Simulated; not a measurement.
# Neighbours in LiF, shell by shell

LiF (space group Fm3̄m, No. 225), a = 4.068 Å. The picture shows the structure after relaxing cell and atoms with PBE.

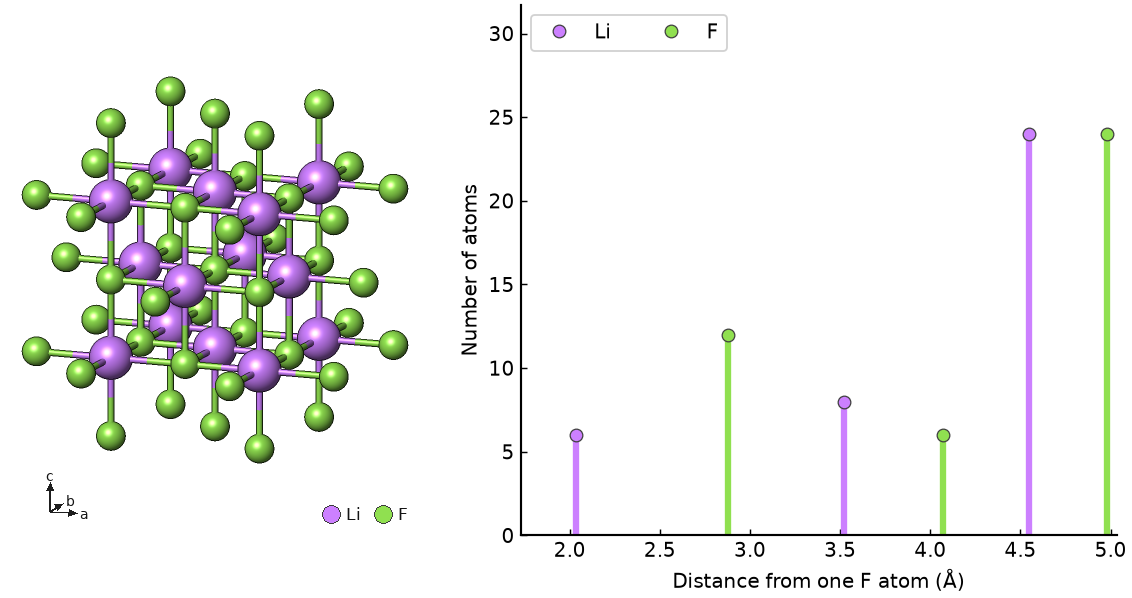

Counting outward from one F, the atoms come in shells: 6 Li at 2.03 Å, 12 F at 2.88 Å, 8 Li at 3.52 Å and 6 F at 4.07 Å. A pair distribution function has its peaks at these distances, each broadened by the atoms' motion. The nearest other F atoms lie 2.88 Å away, 1.41 times as far as the first shell.

| distance (Å) | element | atoms |
| --- | --- | --- |
| 2.034 | Li | 6 |
| 2.877 | F | 12 |
| 3.523 | Li | 8 |
| 4.068 | F | 6 |
| 4.548 | Li | 24 |
| 4.982 | F | 24 |

Run time: 3.1 s on 2 threads of Intel Xeon Platinum 8488C (Sapphire Rapids), shared host (cell relaxation, PBE, LiF, 2 atoms, k-mesh 12×12×12, cutoff 520 eV).
